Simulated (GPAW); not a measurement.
# A spectrum of NaI on a coarse and a fine mesh

NaI (space group Fm3̄m, No. 225); a = 6.473 Å. Two runs with LDA in GPAW differ in the mesh of k-points alone. The plot shows ε₂, with Lorentzian lines of 0.20 eV full width.

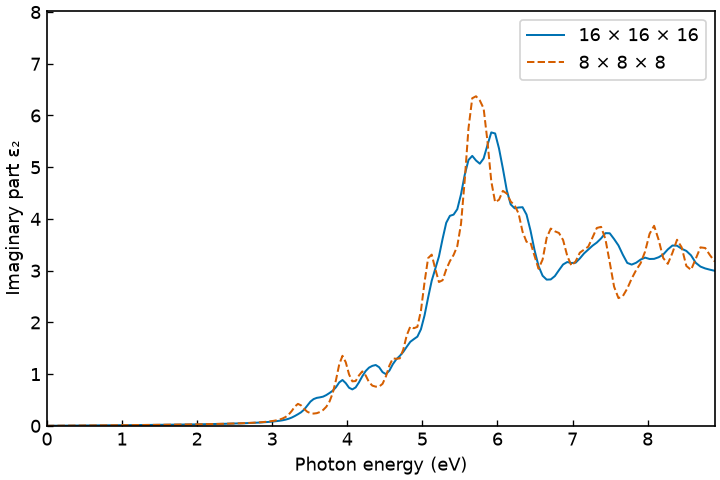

The two curves differ by up to 21 % of the tallest peak. What differs between the meshes belongs to the sampling, not to the crystal: with few points each transition shows as a line of its own. The dielectric constant ε∞ is less sensitive: 3.19 on both meshes.

Unless a measurement is named, the values are calculated.

Wall times in the study that this comes from, which may hold more runs than are used here (GPAW, LDA, NaI, 2 atoms, cutoff 450 eV), all on 1 thread of Arm Neoverse V1, shared host:

| run | k-mesh | local-field cutoff | wall time |
| --- | --- | --- | --- |
| SCF | 6×6×6 | – | 5.5 s |
| states at fixed density | 16×16×16 | – | 4.4 min |
| dielectric function | 16×16×16 | 50 eV | 30 s |
| states at fixed density | 8×8×8 | – | 53 s |
| dielectric function | 8×8×8 | 50 eV | 8.1 s |

Each time is that of one step. Some steps read the files of earlier runs, which need not all be listed here.
